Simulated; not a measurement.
# LiMg: the cost of one run

Computed with an electronic-structure code (DFT PBEsol, scalar-relativistic, plane waves, PAW, unless a step's input says otherwise).

### Step 1. The structure to begin with

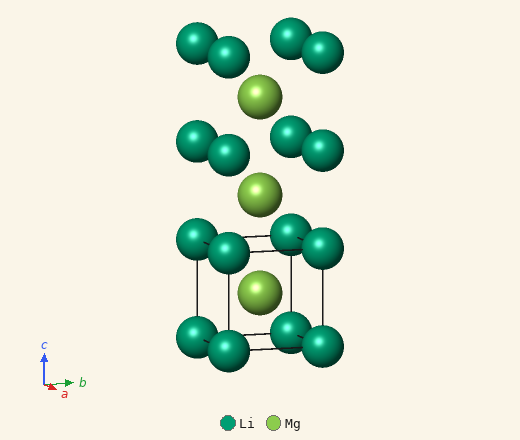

Start, viewed slightly off an axis; lithium teal, magnesium green. 1×1×3 cells are drawn. Atoms on the faces are drawn again on the opposite ones.

Coordinates:

```cif
data_structure
_symmetry_space_group_name_H-M 'P 1'
_symmetry_Int_Tables_number 1
_cell_length_a 3.4153
_cell_length_b 3.4153
_cell_length_c 3.4153
_cell_angle_alpha 90.000
_cell_angle_beta 90.000
_cell_angle_gamma 90.000
_cell_volume 39.84
loop_
_atom_site_label
_atom_site_type_symbol
_atom_site_fract_x
_atom_site_fract_y
_atom_site_fract_z
_atom_site_occupancy
Li1 Li 0.00000 0.00000 0.00000 1
Mg1 Mg 0.50000 0.50000 0.50000 1
```

The structure comes from the Materials Project (structure only).

### Step 2. A distortion that keeps the symmetry

The change: strain xx, yy, zz, yz, xz, xy = +1.5, +1.5, +1.5, +0.0, +0.0, +0.0 %.

The input, input.yaml:

```yaml
crystal:
  lattice:
    - [3.4680586334, 0.0, 0.0]
    - [0.0, 3.4680586334, 0.0]
    - [0.0, 0.0, 3.4680586334]
  atoms:
    - { symbol: Li, position: [0.0, 0.0, 0.0] }
    - { symbol: Mg, position: [0.5, 0.5, 0.5] }
basis:
  ecutwfc: 420
kpoints:
  mp_grid: { grid: [12, 12, 12] }
hamiltonian:
  xc: pbesol
scf:
  occupations: { method: gaussian, width: 0.1 }
output:
  forces: true
  stress: true
  eigenvalues: true
```

Started as:

```console
$ dft run input.yaml --threads 1 --pin off --max-ram 1331MiB --backend cpu --events-out ev --progress --plain --runs-dir out
```

**Question.** How long does this run take on 1 thread of an x86-64 CPU, shared host, and how much memory does it need?

About 4.1 s, with a peak of 0.33 GiB.
